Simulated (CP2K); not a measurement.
**CH2S (methanethial) at PM6**

Aim: the energy change on altering one bond length of CH2S (methanethial) at PM6, from 2 runs. 

Program for the calculation: CP2K 2026.2.

6 further runs of the same task are left out: 3 that didn't finish, 3 set aside as unsound or not needed.

**What was measured.**

NIST CCCBDB quotes, for the gas: dipole moment 1.65 D.

How close the calculation comes is told below.

## (1) The structure to begin with

CH2S: 4 atoms, total charge 0, spin state singlet. As SMILES, `C=S`. The shape is that of a PBE0-D4/def2-TZVP optimisation.

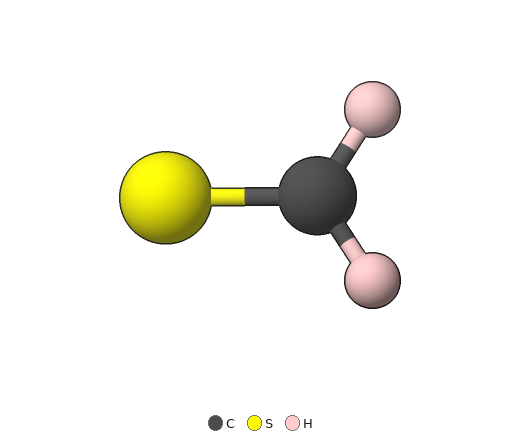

The structure, seen from a chosen angle (carbon dark grey, sulfur yellow, hydrogen pink).

## (2) The energy at PM6

File mol.inp:

```
&FORCE_EVAL
   METHOD Quickstep
   &DFT
      CHARGE 0
      MULTIPLICITY 1
      &QS
         METHOD PM6
         EPS_DEFAULT 1.0E-10
         &SE
            &COULOMB
               CUTOFF [angstrom] 50
               RC_RANGE [angstrom] 0
            &END COULOMB
            &EXCHANGE
               CUTOFF [angstrom] 50
               RC_RANGE [angstrom] 0
            &END EXCHANGE
         &END SE
      &END QS
      &POISSON
         PERIODIC NONE
         POISSON_SOLVER ANALYTIC
      &END POISSON
      &SCF
         SCF_GUESS ATOMIC
         EPS_SCF 1.0E-06
         MAX_SCF 80
         ADDED_MOS 4
         &DIAGONALIZATION
            ALGORITHM STANDARD
         &END DIAGONALIZATION
         &MIXING
            METHOD DIRECT_P_MIXING
            ALPHA 0.4
         &END MIXING
      &END SCF
      &PRINT
         &MOMENTS
            PERIODIC F
            REFERENCE COM
            MAX_MOMENT 1
         &END MOMENTS
         &MO ON
            ENERGIES T
            OCCUPATION_NUMBERS T
            NDIGITS 6
            &EACH
               QS_SCF 0
            &END EACH
            ADD_LAST NUMERIC
         &END MO
         &HIRSHFELD OFF
         &END HIRSHFELD
      &END PRINT
   &END DFT
   &SUBSYS
      &CELL
         ABC [angstrom] 12.3 10.7 11.7
         PERIODIC NONE
      &END CELL
      &COORD
         C      5.885735     5.211045     6.063270
         S      7.290225     5.701125     6.650570
         H      5.009775     5.067295     6.696540
         H      5.741615     4.998875     5.003460
      &END COORD
   &END SUBSYS
&END FORCE_EVAL

&GLOBAL
   PROJECT mol
   RUN_TYPE ENERGY
   PRINT_LEVEL MEDIUM
&END GLOBAL
```

Started as:

```
OMP_NUM_THREADS=1 cp2k.psmp -i mol.inp > mol.out 2>&1
```

Log:

```text
CP2K| version string:                                       CP2K version 2026.2
[...]
 GLOBAL| Method name                                                        CP2K
[...]
 GLOBAL| Run type                                                         ENERGY
[...]
                             - Atoms:                                          4
[...]
                             - Spherical basis functions:                     15
[...]
 Number of electrons:                                                         12
[...]
     1 P_Mix/Diag. 0.40E+00    0.0     0.78126955        -9.3703077777 -9.37E+00
[...]
    26 DIIS/Diag.  0.19E-06    0.0     0.00000055       -11.8555564839  6.15E-13
  *** SCF run converged in    26 steps ***
  Core-core repulsion energy [eV]:                            331.14751603522444
  Core Hamiltonian energy [eV]:                              -495.70540394055627
  Two-electron integral energy [eV]:                         -316.09642082157313
  Electronic energy [eV]:                                    -653.75361435134289
  Total energy [eV]:                                         -322.60609831611839
  Atomic reference energy [eV]:                               324.24709573984649
  Heat of formation [kcal/mol]:                                37.84230258014303
[...]
 SE_DIPOLE| Moment [Debye]          1.27157917       0.44368012       0.53170906
 SE_DIPOLE| Derivative [a.u.]       0.00000000       0.00000000       0.00000000
 ENERGY| Total FORCE_EVAL ( QS ) energy [hartree]            -11.855556483886426
[...]
```

Run time: 0.22 s. Hardware: 1 thread of Arm Neoverse V2, shared host.

## (3) The distorted shape, same level

File molecule.inp:

```
&GLOBAL
  PROJECT_NAME molecule
  RUN_TYPE ENERGY
  PRINT_LEVEL MEDIUM
&END

&FORCE_EVAL
  METHOD QUICKSTEP
  &DFT
    CHARGE 0
    MULTIPLICITY 1
    # Quickstep
    &QS
      METHOD PM6
      EPS_DEFAULT 1.0E-10
      &SE
        &COULOMB
          CUTOFF [angstrom] 50
          RC_RANGE [angstrom] 0
        &END
        &EXCHANGE
          CUTOFF [angstrom] 50
          RC_RANGE [angstrom] 0
        &END
      &END
    &END
    # no periodic images
    &POISSON
      PERIODIC NONE
      POISSON_SOLVER ANALYTIC
    &END
    # SCF settings
    &SCF
      SCF_GUESS ATOMIC
      EPS_SCF 1.0E-06
      MAX_SCF 80
      ADDED_MOS 4
      &DIAGONALIZATION
        ALGORITHM STANDARD
      &END
      &MIXING
        METHOD DIRECT_P_MIXING
        ALPHA 0.4
      &END
    &END
    # extra output
    &PRINT
      &MOMENTS
        PERIODIC F
        REFERENCE COM
        MAX_MOMENT 1
      &END
      &MO ON
        ENERGIES T
        OCCUPATION_NUMBERS T
        NDIGITS 6
        &EACH
          QS_SCF 0
        &END
        ADD_LAST NUMERIC
      &END
      &HIRSHFELD OFF
      &END
    &END
  &END
  # atoms, cell and kinds
  &SUBSYS
    # vacuum box
    &CELL
      ABC [angstrom] 12.3 10.7 11.9
      PERIODIC NONE
    &END
    &COORD
      C      5.885735     5.226961     6.242772
      S      7.290225     5.717041     6.830072
      H      5.009775     5.083211     6.876042
      H      5.719993     4.982959     5.023958
    &END
  &END
&END
```

Started as:

```
OMP_NUM_THREADS=1 cp2k.psmp -i molecule.inp -o molecule.out
```

Log:

```text
CP2K| version string:                                       CP2K version 2026.2
[...]
 GLOBAL| Method name                                                        CP2K
[...]
 GLOBAL| Run type                                                         ENERGY
[...]
                             - Atoms:                                          4
[...]
                             - Spherical basis functions:                     15
[...]
 Number of electrons:                                                         12
[...]
     1 P_Mix/Diag. 0.40E+00    0.0     0.79630338        -9.4412098707 -9.44E+00
[...]
    26 DIIS/Diag.  0.20E-06    0.0     0.00000053       -11.8442794309  5.74E-13
  *** SCF run converged in    26 steps ***
  Core-core repulsion energy [eV]:                            324.58566160978194
  Core Hamiltonian energy [eV]:                              -494.46454137765079
  Two-electron integral energy [eV]:                         -304.84070866321508
  Electronic energy [eV]:                                    -646.88489570925833
  Total energy [eV]:                                         -322.29923409947639
  Atomic reference energy [eV]:                               324.24709573984649
  Heat of formation [kcal/mol]:                                44.91876008658100
[...]
 SE_DIPOLE| Moment [Debye]          1.39160642       0.51397139       0.75731284
 SE_DIPOLE| Derivative [a.u.]       0.00000000       0.00000000       0.00000000
 ENERGY| Total FORCE_EVAL ( QS ) energy [hartree]            -11.844279430934630
[...]
```

Run time: 0.22 s. Hardware: 1 thread of Arm Neoverse V2, shared host.

## (4) Summary of results

Level: PM6.

| quantity | value |
| --- | --- |
| first shape: total energy | -11.85556 Eh |
| first shape: dipole moment | 1.45 D |
| first shape: HOMO energy | -8.92 eV |
| first shape: LUMO energy | -1.23 eV |
| first shape: HOMO–LUMO gap | 7.70 eV |
| first shape: heat of formation | 37.8 kcal/mol |
| distorted shape: total energy | -11.84428 Eh |
| distorted shape: dipole moment | 1.67 D |
| distorted shape: HOMO energy | -8.84 eV |
| distorted shape: LUMO energy | -1.12 eV |
| distorted shape: HOMO–LUMO gap | 7.72 eV |
| distorted shape: heat of formation | 44.9 kcal/mol |
| energy change with the C1–H4 bond stretched from 1.090 to 1.254 Å | 0.307 eV |

What this shows: With the C1–H4 bond stretched from 1.090 to 1.254 Å the energy rises by 0.31 eV (7.1 kcal/mol). The first shape isn't relaxed at this level, so the change isn't measured from a minimum. Experiment gives 1.65 D for the dipole moment (NIST CCCBDB), so the computed value is 0.20 D (12 %) too low.
